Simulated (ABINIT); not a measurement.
# RbH (Fm-3m): G0W0 with ABINIT, start to end, part 2 of 2

How does a plane-wave GW calculation on RbH (Fm-3m) run from the first input to the gap?

ABINIT 10.8.3; LDA and many-body steps on it, plane waves. Known limits of the many-body steps: not at the basis limit; no spin-orbit coupling.

So far. Step 2 (Ground state): The gap is direct, at (0.500, 0.000, 0.000). Step 3 (Bands along the symmetry lines): The gap is 2.536 eV, as in the run before at this level.

The database entry behind the starting cell differs from later determinations by our own check (0.1 to 0.3 % short, probably kX units), so it need not match the best structure at ambient conditions.

### 4. Empty states on the mesh, 4×4×4 mesh, 59 bands

Level of this step: DFT, LDA, plane waves, norm-conserving pseudopotentials (ABINIT).

The sums over transitions need many empty states on a uniform mesh; this step solves for them.

run.abi

```
acell 3*1.0 Angstrom
rprim 
  0.000000000000 3.018500000000 3.018500000000
  3.018500000000 0.000000000000 3.018500000000
  3.018500000000 3.018500000000 0.000000000000
ntypat 2
znucl 37 1
natom 2
typat 1 2
xred 
  0.000000000000 0.000000000000 0.000000000000
  0.500000000000 0.500000000000 0.500000000000
pp_dirpath "pseudos"
pseudos "Rb.upf, H.upf"
ecut 31
ngkpt 4 4 4
nshiftk 1
shiftk 0 0 0
kptopt 1
chksymbreak 0
iscf -2
irdden 1
istwfk *1
nband 59
nbdbuf 4
tolwfr 1e-09
nstep 60
prtvol 0
indata_prefix "in"
outdata_prefix "out"
tmpdata_prefix "tmp"
```

On the command line:

```
$ OMP_NUM_THREADS=1 mpirun -n 4 abinit run.abi > log
```

Numbers of over 12 decimals in the logs are rounded to 6 here.

Log:

```text
.Version 10.8.3 of ABINIT. v10.8.2 released Aug 2026.

 Symmetries : space group Fm -3 m (#225); Bravais cF (face-center cubic)
[... echo of the input left out ...]
== DATASET  1 ==================================================================
-   mpi_nproc: 4, omp_nthreads: 1 (-1 if OMP is not activated)

--- !DatasetInfo
iteration_state: {dtset: 1, }
dimensions: {natom: 2, nkpt: 8, mband: 59, nsppol: 1, nspinor: 1, nspden: 1, mpw: 3119, }
cutoff_energies: {ecut:  31.0, pawecutdg:  -1.0, }
electrons: {nelect:   1.00000000E+01, charge:   0.00000000E+00, occopt:   1.00000000E+00, tsmear:   1.00000000E-02, }

 Real(R)+Recip(G) space primitive vectors, cartesian coordinates (Bohr,Bohr^-1):
 R(1)=  0.0000000  5.7041383  5.7041383  G(1)= -0.0876557  0.0876557  0.0876557
 R(2)=  5.7041383  0.0000000  5.7041383  G(2)=  0.0876557 -0.0876557  0.0876557
 R(3)=  5.7041383  5.7041383  0.0000000  G(3)=  0.0876557  0.0876557 -0.0876557
 Unit cell volume ucvol=  3.7119331E+02 bohr^3
 Angles (23,13,12)=  6.00000000E+01  6.00000000E+01  6.00000000E+01 degrees

 getcut: wavevector=  0.0000  0.0000  0.0000  ngfft=  45  45  45
         ecut(hartree)=     31.000   => boxcut(ratio)=   2.17621

--- Pseudopotential description ------------------------------------------------
- Rb Generated using ONCVPSP code by D. R. Hamann
- 37.00000   9.00000  180309                  znucl, zion, pspdat
12 -1012 2 -1 2226                            pspcod,pspxc,lmax,lloc,mmax
     nproj     2     2     2
  pspatm : epsatm=   34.43095479
         --- l  ekb(1:nproj) -->
             0    9.016699   -0.508289
             1    3.217695   -0.387021
             2    1.152608   -1.054299
 pspatm: atomic psp has been read  and splines computed

- H Generated using ONCVPSP code by D. R. Hamann
-  1.00000   1.00000  180309                  znucl, zion, pspdat
12 -1012 1 -1 1180                            pspcod,pspxc,lmax,lloc,mmax
     nproj     2     1     0
  pspatm : epsatm=    0.35439867
         --- l  ekb(1:nproj) -->
[...]
1   -0.275071
 pspatm: atomic psp has been read  and splines computed

--------------------------------------------------------------------------------

================================================================================
 prteigrs : about to open file out_EIG
 Non-SCF case, kpt    1 (  0.00000  0.00000  0.00000), residuals and eigenvalues=
  7.40E-10  7.76E-11  4.91E-10  6.02E-10  3.53E-11  2.05E-10  5.21E-11  1.87E-10
  7.05E-10  9.42E-11  3.58E-10  1.56E-10  2.07E-11  4.71E-11  2.15E-10  3.89E-11
  7.61E-11  8.93E-11  4.74E-11  4.40E-11  6.78E-11  5.97E-11  5.04E-10  7.60E-11
[...]
-9.8069E-01 -3.8849E-01 -3.8849E-01 -3.8849E-01 -9.3776E-02  2.2017E-01
  2.2210E-01  2.2210E-01  2.2210E-01  2.9067E-01  2.9067E-01  3.6560E-01
  3.9415E-01  3.9415E-01  3.9415E-01  6.9404E-01  6.9404E-01  6.9404E-01
[...]
1.4561E+00  1.4710E+00  1.4710E+00  1.4710E+00  1.5324E+00  1.5324E+00
  1.5324E+00  1.5661E+00  1.5661E+00  1.6089E+00  1.6188E+00  1.6188E+00
  1.6188E+00  1.6417E+00  1.6417E+00  1.6417E+00  1.6583E+00
 prteigrs : prtvol=0 or 1, do not print more k-points.

--- !ResultsGS
iteration_state: {dtset: 1, }
comment   : Summary of ground state results
lattice_vectors:
- [  0.0000000,   5.7041383,   5.7041383, ]
- [  5.7041383,   0.0000000,   5.7041383, ]
- [  5.7041383,   5.7041383,   0.0000000, ]
lattice_lengths: [   8.06687,    8.06687,    8.06687, ]
lattice_angles: [ 60.000,  60.000,  60.000, ] # degrees, (23, 13, 12)
lattice_volume:   3.7119331E+02
convergence: {deltae:  0.000E+00, res2:  0.000E+00, residm:  9.915E-10, diffor:  0.000E+00, }
etotal    :  -2.76958452E+01
entropy   :   0.00000000E+00
fermie    :  -2.02276083E-02
cartesian_stress_tensor: null
pressure_GPa: null
xred      :
- [  0.0000E+00,   0.0000E+00,   0.0000E+00, Rb]
- [  5.0000E-01,   5.0000E-01,   5.0000E-01,  H]
cartesian_forces: null
force_length_stats: {min: null, max: null, mean: null, }

 Integrated electronic density in atomic spheres:
 ------------------------------------------------
 Atom  Sphere_radius  Integrated_density
[...]
================================================================================

 ----iterations are completed or convergence reached----

 Mean square residual over all n,k,spin=   33.842E-11; max=  99.148E-11
 reduced coordinates (array xred) for    2 atoms
[...]
0.500000000000      0.500000000000      0.500000000000

 cartesian coordinates (angstrom) at end:
    1      0.000000     0.000000     0.000000
    2      3.018500     3.018500     3.018500
 length scales=  1.889726125908  1.889726125908  1.889726125908 bohr
              =  1.000000000000  1.000000000000  1.000000000000 angstroms
 prteigrs : about to open file out_EIG
 Eigenvalues (hartree) for nkpt=   8  k points:
 kpt#   1, nband= 59, wtk=  0.01563, kpt=  0.0000  0.0000  0.0000 (reduced coord)
[...]
1.45611    1.45611    1.45611    1.47099    1.47099    1.47099    1.53245    1.53245
   1.53245    1.56611    1.56611    1.60895    1.61880    1.61880    1.61880    1.64174
   1.64174    1.64174    1.65831
 prteigrs : prtvol=0 or 1, do not print more k-points.

== END DATASET(S) ==============================================================
================================================================================

 -outvars: echo values of variables after computation  --------
            nband          59
             nkpt           8
          spgroup         225
 [... the other variables as echoed above ...]

 Calculation completed.
```

Run time: 13 s. Hardware: 4 MPI ranks of Arm Neoverse V1, shared host; peak memory 0.29 GiB.

Numbers from this step:

```
gap                                                           : 2.536 eV
k of the valence top                                          : 0.5, 0, 0
k of the conduction bottom                                    : 0.5, 0, 0
least direct gap                                              : 2.536 eV
k points computed                                             : 8
lowest point of the top converged band, above the valence top : 44.60 eV
```

On this mesh the gap is 2.536 eV.

### 5. Screening, 4×4×4 mesh, 55 bands, screening to 106.1 eV

The RPA dielectric matrix is built and inverted for each q.

This step: RPA screening on LDA, plane waves, norm-conserving pseudopotentials.

run.abi, as its differences from that of step 4:

```diff
@@ -20,10 +20,11 @@
 chksymbreak 0
-iscf -2
-irdden 1
 istwfk *1
-nband 59
-nbdbuf 4
-tolwfr 1e-09
-nstep 60
-prtvol 0
+occopt 1
+irdwfk 1
+optdriver 3
+nband 55
+ecuteps 3.9
+inclvkb 2
+awtr 1
+symchi 1
 indata_prefix "in"
```

Log:

```text
.Version 10.8.3 of ABINIT. v10.8.2 released Aug 2026.

 Symmetries : space group Fm -3 m (#225); Bravais cF (face-center cubic)
[... echo of the input left out ...]
== DATASET  1 ==================================================================
-   mpi_nproc: 4, omp_nthreads: 1 (-1 if OMP is not activated)

--- !DatasetInfo
iteration_state: {dtset: 1, }
dimensions: {natom: 2, nkpt: 8, mband: 55, nsppol: 1, nspinor: 1, nspden: 1, mpw: 3119, }
cutoff_energies: {ecut:  31.0, pawecutdg:  -1.0, }
electrons: {nelect:   1.00000000E+01, charge:   0.00000000E+00, occopt:   1.00000000E+00, tsmear:   1.00000000E-02, }

 SCREENING: Calculation of the susceptibility and dielectric matrices

 Based on a program developped by R.W. Godby, V. Olevano, G. Onida, and L. Reining.
 Incorporated in ABINIT by V. Olevano, G.-M. Rignanese, and M. Torrent.
.Using double precision arithmetic ; gwpc =  8

[... cell and pseudopotentials left out ...]
--------------------------------------------------------------------------------

 ==== K-mesh for the wavefunctions ====
 Number of points in the irreducible wedge :     8
[... list of points left out ...]
 Together with 48 symmetry operations and time-reversal symmetry
 yields    64 points in the full Brillouin Zone.

 ==== Q-mesh for the screening function ====
 Number of points in the irreducible wedge :     8
[... list of points left out ...]
 Together with 48 symmetry operations and time-reversal symmetry
 yields    64 points in the full Brillouin Zone.

 setmesh: FFT mesh size selected  =    27x   27x   27
          total number of points  =        19683

 vcoul_init : cutoff-mode = AUXILIARY_FUNCTION
 q-points for optical limit:   1
     1)      0.000010    0.000020    0.000030

- screening: taking advantage of time-reversal symmetry
- Maximum band index for partially occupied states nbvw = 5
- Remaining bands to be divided among processors   nbcw = 50
- Number of bands treated by each node ~12

 Number of electrons calculated from density =   10.0000; Expected =   10.0000
 average of density, n =  0.026940
 r_s =    2.0694
 omega_plasma =   15.8327 [eV]

 calculating chi0 at frequencies [eV] :
  1    0.000000E+00    0.000000E+00
  2    0.000000E+00    1.583272E+01

--------------------------------------------------------------------------------
  q-point number  1        q = ( 0.000000, 0.000000, 0.000000) [r.l.u.]
--------------------------------------------------------------------------------
[... chi0 elements left out ...]
 For q-point:  0.000010 0.000020 0.000030
  dielectric constant =   2.9019
  dielectric constant without local fields =   3.3185

  Average fulfillment of the sum rule on Im[epsilon] for q-point    1 :     76.01  [%]
[... wings left out ...]
  q-point number  2        q = ( 0.250000, 0.000000, 0.000000) [r.l.u.]
--------------------------------------------------------------------------------
[... chi0 elements left out ...]
  Average fulfillment of the sum rule on Im[epsilon] for q-point    2 :     89.76  [%]

 [... 6 further q-points ...]
```

Elapsed: 6.6 s, on 4 MPI ranks; peak memory 0.53 GiB.

This step gave:

```
ε∞ with local fields, on this mesh, along the program's q direction : 2.902
the same without local fields                                       : 3.318
plasma frequency                                                    : 15.83 eV
plane waves in the screening matrix                                 : 137
```

Local fields lower ε∞ by 13 %.

### 6. Self-energy, 4×4×4 mesh, 55 bands, screening to 106.1 eV

The self-energy is evaluated for the states that the input lists, and the levels follow from it, in one-shot runs by the linearised quasiparticle equation.

This step: G0W0 on LDA, plane waves, norm-conserving pseudopotentials.

run.abi, as its differences from that of step 5:

```diff
@@ -23,8 +23,17 @@
 irdwfk 1
-optdriver 3
+optdriver 4
 nband 55
+gwcalctyp 0
+ecutsigx 31
+symsigma 1
+nkptgw 2
+kptgw 
+  0.5000000000 0.0000000000 0.0000000000
+  0.0000000000 0.0000000000 0.0000000000
+bdgw 
+  3 8
+  2 9
 ecuteps 3.9
-inclvkb 2
-awtr 1
-symchi 1
+irdscr 1
+ppmodel 1
 indata_prefix "in"
```

Log:

```text
.Version 10.8.3 of ABINIT. v10.8.2 released Aug 2026.

 Symmetries : space group Fm -3 m (#225); Bravais cF (face-center cubic)
[... echo of the input left out ...]
== DATASET  1 ==================================================================
-   mpi_nproc: 4, omp_nthreads: 1 (-1 if OMP is not activated)

--- !DatasetInfo
iteration_state: {dtset: 1, }
dimensions: {natom: 2, nkpt: 8, mband: 55, nsppol: 1, nspinor: 1, nspden: 1, mpw: 3119, }
cutoff_energies: {ecut:  31.0, pawecutdg:  -1.0, }
electrons: {nelect:   1.00000000E+01, charge:   0.00000000E+00, occopt:   1.00000000E+00, tsmear:   1.00000000E-02, }

 SIGMA: Calculation of the GW corrections

 Based on a program developped by R.W. Godby, V. Olevano, G. Onida, and L. Reining.
 Incorporated in ABINIT by V. Olevano, G.-M. Rignanese, and M. Torrent.
.Using double precision arithmetic ; gwpc =  8

[... cell and pseudopotentials left out ...]
--------------------------------------------------------------------------------

 ==== K-mesh for the wavefunctions ====
 Number of points in the irreducible wedge :     8
[... list of points left out ...]
 Together with 48 symmetry operations and time-reversal symmetry
 yields    64 points in the full Brillouin Zone.

 ==== Q-mesh for screening function ====
 Number of points in the irreducible wedge :     8
[... list of points left out ...]
 Together with 48 symmetry operations and time-reversal symmetry
 yields    64 points in the full Brillouin Zone.

 vcoul_init : cutoff-mode = AUXILIARY_FUNCTION
 q-points for optical limit:   1
     1)      0.000010    0.000020    0.000030
 setmesh: FFT mesh size selected  =    45x   45x   45
          total number of points  =        91125

 Number of electrons calculated from density =   10.0000; Expected =   10.0000
 average of density, n =  0.026940
 r_s =    2.0694
 omega_plasma =   15.8327 [eV]

 === KS Band Gaps ===
  >>>> For spin  1
   Minimum direct gap =   2.5356 [eV], located at k-point      :   0.5000  0.0000  0.0000
   Fundamental gap    =   2.5356 [eV], Top of valence bands at :   0.5000  0.0000  0.0000
                                       Bottom of conduction at :   0.5000  0.0000  0.0000
 SIGMA fundamental parameters:
 PLASMON POLE MODEL  1
 number of plane-waves for SigmaX                 3119
 number of plane-waves for SigmaC and W            137
 number of plane-waves for wavefunctions          3119
 number of bands                                    55
 number of independent spin polarizations            1
 number of spinorial components                      1
 number of k-points in IBZ                           8
 number of q-points in IBZ                           8
 number of symmetry operations                      48
 number of k-points in BZ                           64
 number of q-points in BZ                           64
 number of frequencies for dSigma/dE                 9
 frequency step for dSigma/dE [eV]                0.25
 number of omega for Sigma on real axis              0
 max omega for Sigma on real axis  [eV]           0.00
 zcut for avoiding poles [eV]                     0.10

 EPSILON^-1 parameters (SCR file):
 dimension of the eps^-1 matrix on file            137
 dimension of the eps^-1 matrix used               137
 number of plane-waves for wavefunctions          3119
 number of bands                                    55
 number of q-points in IBZ                           8
 number of frequencies                               2
 number of real frequencies                          1
 number of imag frequencies                          1

 matrix elements of self-energy operator (all in [eV])

 Perturbative Calculation

--- !SelfEnergy_ee
iteration_state: {dtset: 1, }
kpoint     : [   0.500,    0.000,    0.000, ]
spin       : 1
KS_gap     :    2.536
QP_gap     :    5.010
Delta_QP_KS:    2.474
data: !SigmaeeData |
     Band     E0 <VxcDFT>   SigX SigC(E0)      Z dSigC/dE  Sig(E)    E-E0       E
        3 -10.629 -15.147 -20.890   3.067   0.778  -0.285 -17.229  -2.082 -12.711
        4 -10.629 -15.147 -20.890   3.067   0.778  -0.285 -17.229  -2.082 -12.711
        5  -0.550 -10.050 -13.445   1.538   0.782  -0.278 -11.502  -1.452  -2.002
        6   1.985  -6.866  -2.799  -2.844   0.836  -0.196  -5.844   1.022   3.007
        7   5.472  -8.410  -3.519  -3.078   0.827  -0.209  -6.910   1.500   6.972
        8   5.472  -8.410  -3.519  -3.078   0.827  -0.209  -6.910   1.500   6.972

--- !SelfEnergy_ee
iteration_state: {dtset: 1, }
kpoint     : [   0.000,    0.000,    0.000, ]
spin       : 1
KS_gap     :    8.543
QP_gap     :   10.961
Delta_QP_KS:    2.418
data: !SigmaeeData |
     Band     E0 <VxcDFT>   SigX SigC(E0)      Z dSigC/dE  Sig(E)    E-E0       E
        2 -10.571 -15.220 -20.959   3.068   0.779  -0.283 -17.301  -2.081 -12.652
        3 -10.571 -15.220 -20.959   3.068   0.779  -0.283 -17.301  -2.081 -12.652
        4 -10.571 -15.220 -20.959   3.068   0.779  -0.283 -17.301  -2.081 -12.652
        5  -2.552  -8.347 -12.018   1.781   0.774  -0.291  -9.810  -1.463  -4.015
        6   5.991  -9.057  -4.545  -3.304   0.790  -0.265  -8.102   0.955   6.946
        7   6.044  -8.470  -3.307  -3.237   0.822  -0.216  -6.886   1.584   7.628
        8   6.044  -8.470  -3.307  -3.237   0.822  -0.216  -6.886   1.584   7.628
        9   6.044  -8.470  -3.307  -3.237   0.822  -0.216  -6.886   1.584   7.628

== END DATASET(S) ==============================================================
================================================================================

 -outvars: echo values of variables after computation  --------
           etotal      0.0000000000E+00
            nband          55
             nkpt           8
          spgroup         225
 [... the other variables as echoed above ...]

 Calculation completed.
```

It took 5 s on 4 MPI ranks; peak memory 0.47 GiB.

This step gave:

| Property | Result |
| --- | --- |
| G0W0 gap on the points computed | 5.009 eV |
| starting gap on the mesh | 2.536 eV |
| k of the valence top | 0.5, 0, 0 |
| k of the conduction bottom | 0.5, 0, 0 |
| Z at the valence top | 0.782 |
| Z at the conduction bottom | 0.836 |
| least direct G0W0 gap on the computed points | 5.009 eV |

The gap on the mesh goes from 2.54 eV to 5.01 eV, a correction of +2.47 eV.

Limits: finite bands, cutoff and mesh; no spin-orbit coupling. v1 is the top filled band, c1 the lowest empty one. The levels before and after the correction (eV, zero at the valence-band top of each column):

```tsv
	conduction bottom	valence top
Kohn-Sham	2.54	0.00
G0W0	5.01	0.00
```

```tsv
	level	energy (eV)
Kohn-Sham	(0.5 0 0) v3-v2	-10.079
Kohn-Sham	(0.5 0 0) v1	0.000
Kohn-Sham	(0.5 0 0) c1	2.536
Kohn-Sham	(0.5 0 0) c2-c3	6.023
G0W0	(0.5 0 0) v3-v2	-10.709
G0W0	(0.5 0 0) v1	0.000
G0W0	(0.5 0 0) c1	5.009
G0W0	(0.5 0 0) c2-c3	8.974
```

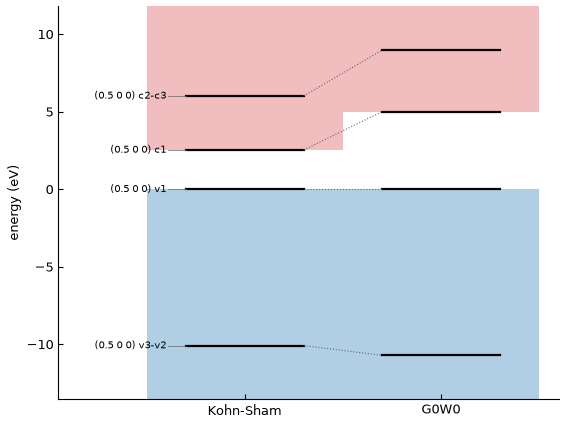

Levels before and after the correction. Shaded: valence and conduction bands.

### 7. Where the time went

Times are wall times on 4 MPI ranks of Arm Neoverse V1, shared host, good to a factor of about two.

```tsv
step	time	share	memory (GiB)
ground state	7.3 s	17 %	0.32
bands along the symmetry lines	12 s	27 %	0.29
empty states on the mesh	13 s	30 %	0.29
screening	6.6 s	15 %	0.53
self-energy	5 s	12 %	0.47
```

### 8. Outcome

| Quantity | Value |
| --- | --- |
| LDA gap | 2.54 eV, direct |
| G0W0 gap on the mesh | 5.01 eV |
| GW settings | 4×4×4 mesh, 55 bands, screening to 106.1 eV, Godby-Needs plasmon pole |
| known limits | not at the basis limit; no spin-orbit coupling |

What this shows: G0W0 moves the gap on the mesh from 2.54 eV to 5.01 eV (+2.47 eV), with Z of 0.78 and 0.84 at the edges. Local fields lower the RPA ε∞ on this mesh from 3.32 to 2.90. Only 2 of the mesh's irreducible points were corrected, so a valley elsewhere could overtake. Bands and cutoff are finite, so the gap is not at the basis limit. The miss can reach some tenths of an eV and take either sign; the mesh is an error of its own. In the G0W0 run levels were corrected at 2 k points alone, so a gap called «on the mesh» is the least over those, and an edge elsewhere would be missed. The many-body steps are scalar-relativistic: spin-orbit coupling is not in them.

[Paths, hosts, dates, memory and timing lines, banners, echoed tables and standing remarks are left out of the program output.]

[Logs are printed without paths, hosts, clocks, repeated set-up lines and the standing remarks that a program may print on its own settings, such as how far it seeks lower states.]

[Runs of the session that timed out or met a known fault of the program may be left out.]

[Hosts, paths, dates, database ids (printed as entryN), source tags and the programs' standing remarks are cut or masked in the printed files.]

[G0W0 gaps are taken among the corrected bands and points alone; a level outside them can change the order at an edge.]

[Where the unnamed code stands beside ABINIT at settings called matched, ABINIT's density can come from a denser mesh and the files from another edition; pairs whose starting gaps differed by over 0.03 eV were left out, so agreement reads better than it is.]
